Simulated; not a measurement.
# PtTe₂: electron bands

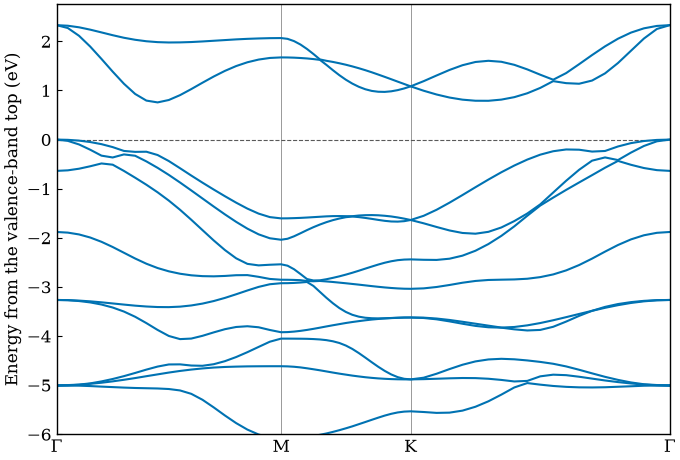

A single layer of PtTe₂ with a hexagonal cell, 2.8 Å from its lowest to its highest nuclei, with a = 4.023 Å in the plane. These bands were calculated with the PBE functional (a plane-wave cutoff of 420 eV and 8 × 8 × 1 k-points). Zero is the top of the valence band.

Along this path the valence-band top lies at Γ and the conduction-band bottom between Γ and M (about 45 % of the way from Γ). That makes an indirect gap of 0.76 eV. Vertical transitions start at 1.04 eV, between Γ and M (about 40 % of the way from Γ). Spin–orbit coupling is left out.

| point | highest filled (eV) | lowest empty (eV) | difference (eV) |
| --- | --- | --- | --- |
| Γ | 0.00 | 2.33 | 2.33 |
| M | −1.60 | 1.67 | 3.28 |
| K | −1.64 | 1.08 | 2.72 |

Run time: 2.9 s on 4 threads of Arm Neoverse V2, shared host (SCF and bands, PBE, Te2Pt, 3 atoms, k-mesh 8×8×1, cutoff 420 eV).
